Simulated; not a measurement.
# BH₃Cl (doublet): correlated methods under varied settings at distance Cl1–H2 along a hydrogen transfer = 1.413 Å

What do other methods and options give for BH₃Cl (doublet) at this geometry, and how long do they take?

The runs use an electronic-structure code, Gaussian basis; the settings change from run to run.

15 further runs of the same task are left out: 9 for a known fault of the program, 4 that didn't finish, 2 set aside as unsound or not needed.

## (1) The system

The geometry derives from fragments relaxed apart (PBE0/def2-TZVP) and kept rigid, so it is no stationary point. A hydrogen atom is moved between rigid fragments.

5 atoms, charge 0, spin multiplicity 2.

Atoms are counted from 1 here; the program's logs count them from 0.

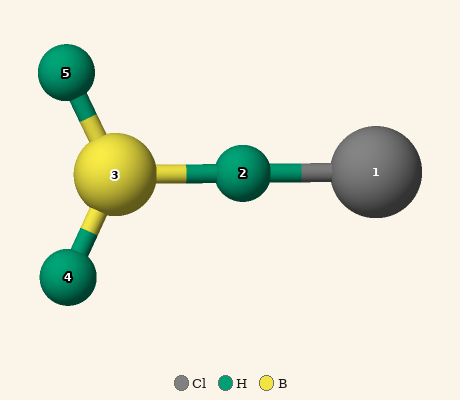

The structure; chlorine grey, hydrogen teal, boron yellow; atoms are numbered from 1 in the order of the file.

## (2) HF/def2-SVP

in.yaml

```yaml
crystal:
  periodic: [false, false, false]
  atoms:
    - {symbol: Cl, position_ang: [-0.768772, 0.000000, 0.000000]}
    - {symbol: H, position_ang: [0.644228, 0.000000, 0.000000]}
    - {symbol: B, position_ang: [1.994228, 0.000000, 0.000000]}
    - {symbol: H, position_ang: [2.503301, 0.000000, 1.077008]}
    - {symbol: H, position_ang: [2.503301, 0.000000, -1.077008]}
basis:
  gaussian: {orbitals: def2-SVP}
magnetization: {spin_polarized: true, initial_magnetization: 1}
hamiltonian: {xc: hf}
output: {orbitals: {seedname: orbitals}}
```

Command:

```sh
$ dft run in.yaml --threads 1 --pin off --events-out ev --progress --plain --max-ram 2393MiB
```

The log of the run:

```text
Functional definition: HF
  name "HF"
  cite "Fock, Z. Phys. 61, 126 (1930) doi:10.1007/BF01340294"
  parent pbe
  exchange = exact_x
  correlation = 0
459 factors; integrals over basis functions are off by at most 1.3e-3 eV
mean field evaluation 1: about -13214.1059 eV, gradient 1.1e1 eV
mean field evaluation 2: about -13214.1307 eV, gradient 1.1e1 eV
mean field evaluation 4: about -13215.2674 eV, gradient 1.6e0 eV
mean field evaluation 8: about -13215.3132 eV, gradient 2.3e-1 eV
mean field evaluation 16: about -13215.3146 eV, gradient 2.1e-5 eV
mean field -13215.31460456 eV, -485.6538540558 hartree, gradient 2.1e-5 eV, S^2 0.770676; 0 other end points of the search recorded, 0 dependent functions left out
reference -13215.31460456 eV, -485.6538540558 hartree; 13, 12 occupied and 34, 35 virtual orbitals, 459 factors
Total energy: -13215.31460456 eV, -485.6538540558 hartree
```

It took 0.3 s on 1 thread of Arm Neoverse V1, shared host.

From the report: ⟨S²⟩ of the determinant 0.771 (pure doublet: 0.75).

## (3) BCCD on ROHF/6-31G

in.yaml, as its differences from that of step 2:

```diff
@@ -9,5 +9,4 @@
 basis:
-  gaussian: {orbitals: def2-SVP}
-magnetization: {spin_polarized: true, initial_magnetization: 1}
-hamiltonian: {xc: hf}
-output: {orbitals: {seedname: orbitals}}
+  gaussian: {orbitals: 6-31G}
+magnetization: {spin_polarized: false, initial_magnetization: 1}
+correlation: {method: bccd, electrons: outside_noble_gas}
```

The command is unchanged.

The log of the run, shortened:

```text
Functional definition: HF
  name "HF"
  cite "Fock, Z. Phys. 61, 126 (1930) doi:10.1007/BF01340294"
  parent pbe
[...]
362 factors; integrals over basis functions are off by at most 2.7e-4 eV
[...]
mean field -13218.40748010 eV, -485.7675151354 hartree, gradient 7.3e-7 eV, S^2 0.750000; 3 other end points of the search recorded, 0 dependent functions left out
determinant -13218.40748010 eV, -485.7675151354 hartree, with singles and doubles -13221.69289162 eV, -485.8882517815 hartree
determinant -13216.12682687 eV, -485.6837026751 hartree, with singles and doubles -13219.77791844 eV, -485.8178778152 hartree
determinant -13215.51167555 eV, -485.6610962811 hartree, with singles and doubles -13218.43808214 eV, -485.7686397394 hartree
determinant -13215.47024362 eV, -485.6595736857 hartree, with singles and doubles -13218.38831148 eV, -485.7668107014 hartree
6 core orbitals not correlated: weight in the atoms' cores, before any rotation towards them, 1.000 or more for the frozen orbitals, at most 0.000 for the correlated occupied ones
reference -13218.40748010 eV, -485.7675151354 hartree; 7, 6 occupied and 15, 16 virtual orbitals, 362 factors
second order -2.59860090 eV of doubles, -0.08585271 eV of singles
cycle   1  -3.28532098 eV  change    9.1e-5 eV  update   6.1e-3
[...]
cycle   7  -3.28104867 eV  change    1.2e-6 eV  update   7.7e-6
Total energy: -13221.68852878 eV, -485.8880914502 hartree
```

Wall time 0.97 s (1 thread of Arm Neoverse V1, shared host).

From the report: correlation -3.2810 eV; largest double amplitude 0.05.

## (4) CASSCF(5,6)/6-31G

in.yaml, as its differences from that of step 3:

```diff
@@ -11,2 +11,4 @@
 magnetization: {spin_polarized: false, initial_magnetization: 1}
-correlation: {method: bccd, electrons: outside_noble_gas}
+correlation: {active_space: {window: {electrons: 5, orbitals: 6}, states: [{multiplicity: 2, weights: [0.5, 0.5, 0.5, 0.5]}], root: 3}}
+accuracy: high
+output: {forces: true}
```

The command is unchanged.

The log of the run, shortened:

```text
Functional definition: HF
  name "HF"
  cite "Fock, Z. Phys. 61, 126 (1930) doi:10.1007/BF01340294"
  parent pbe
[...]
622 factors; integrals over basis functions are off by at most 3.3e-9 eV
[...]
mean field -13218.40758968 eV, -485.7675191622 hartree, gradient 3.0e-8 eV, S^2 0.750000; 0 other end points of the search recorded, 0 dependent functions left out
reference -13218.40758968 eV, -485.7675191622 hartree; 13, 12 occupied and 15, 16 virtual orbitals, 622 factors
state -13218.37399909 eV, -485.7662847309 hartree
state -13215.97284382 eV, -485.6780439023 hartree
state -13215.67465593 eV, -485.6670856993 hartree
state -13215.62201736 eV, -485.6651512675 hartree
[...]
Total energy: -13215.62201736 eV, -485.6651512675 hartree
Atom 0 at    -0.768772     0.000000     0.000000 Å, force   -10.784471     0.000000    -0.000000 eV/Å
Atom 1 at     0.644228     0.000000     0.000000 Å, force    10.591622    -0.000000     0.000000 eV/Å
Atom 2 at     1.994228     0.000000     0.000000 Å, force    -1.249091     0.000000    -0.000000 eV/Å
Atom 3 at     2.503301     0.000000     1.077008 Å, force     0.720970    -0.000000    -0.236790 eV/Å
Atom 4 at     2.503301     0.000000    -1.077008 Å, force     0.720970     0.000000     0.236790 eV/Å
Dipole moment:    -0.291544     0.000000     0.000000 e Å
```

It took 2.6 s on 1 thread of Arm Neoverse V1, shared host.

From the report: 300 determinants; active occupations (of the averaged states) 1.75, 1.74, 1.24, 0.25, 0.01, 0.01.

## (5) CCSD(T) on ROHF/cc-pVDZ

in.yaml, as its differences from that of step 4:

```diff
@@ -9,6 +9,5 @@
 basis:
-  gaussian: {orbitals: 6-31G}
+  gaussian: {orbitals: cc-pVDZ}
 magnetization: {spin_polarized: false, initial_magnetization: 1}
-correlation: {active_space: {window: {electrons: 5, orbitals: 6}, states: [{multiplicity: 2, weights: [0.5, 0.5, 0.5, 0.5]}], root: 3}}
+correlation: {method: ccsd_t, electrons: all}
 accuracy: high
-output: {forces: true}
```

The command is unchanged.

The log of the run, shortened:

```text
Functional definition: HF
  name "HF"
  cite "Fock, Z. Phys. 61, 126 (1930) doi:10.1007/BF01340294"
  parent pbe
[...]
999 factors; integrals over basis functions are off by at most 4.0e-9 eV
[...]
mean field -13219.82612665 eV, -485.8196494345 hartree, gradient 6.6e-8 eV, S^2 0.750000; 3 other end points of the search recorded, 0 dependent functions left out
[...]
determinant -13219.82612665 eV, -485.8196494345 hartree, with singles and doubles -13227.28814915 eV, -486.0938737033 hartree
determinant -13217.64012470 eV, -485.7393153444 hartree, with singles and doubles -13225.35726966 eV, -486.0229151908 hartree
determinant -13216.77830157 eV, -485.7076439286 hartree, with singles and doubles -13224.15926838 eV, -485.9788894558 hartree
determinant -13216.73590325 eV, -485.7060858192 hartree, with singles and doubles -13224.11344381 eV, -485.9772054341 hartree
reference -13219.82612665 eV, -485.8196494345 hartree; 13, 12 occupied and 34, 35 virtual orbitals, 999 factors
second order -6.46163118 eV of doubles, -0.10760571 eV of singles
cycle   1  -7.46199460 eV  change    2.8e-5 eV  update   4.6e-4
[...]
cycle  16  -7.46200678 eV  change   5.9e-10 eV  update   1.4e-9
perturbative correction -0.14432312 eV, -0.0053037767 hartree
Total energy: -13227.43245654 eV, -486.0991769023 hartree
```

Wall time 14 s (1 thread of Arm Neoverse V1, shared host); peak memory 0.25 GiB.

From the report: correlation -7.6063 eV; T1 0.012; largest double amplitude 0.04.

## (6) All runs side by side

| level | correlated | functions | energy (eV) | time |
| --- | --- | --- | --- | --- |
| HF/def2-SVP |  | 47 | -13215.3146 | 0.3 s |
| BCCD on ROHF/6-31G | outside noble gas | 28 | -13221.6885 | 0.97 s |
| CASSCF(5,6)/6-31G (excited root 3 of an average) |  | 28 | -13215.6220 | 2.6 s |
| CCSD(T) on ROHF/cc-pVDZ | all | 47 | -13227.4325 | 14 s |

## (7) Results

| quantity | value |
| --- | --- |
| runs | 4 |
| quickest | HF/def2-SVP, 0.3 s |
| slowest | CCSD(T) on ROHF/cc-pVDZ, 14 s |

Total energies in different bases, with other cores or another treatment of relativity can't be set against each other. CCSD(T) on ROHF/cc-pVDZ took 47 times as long as HF/def2-SVP; the jobs differ in more than the method.
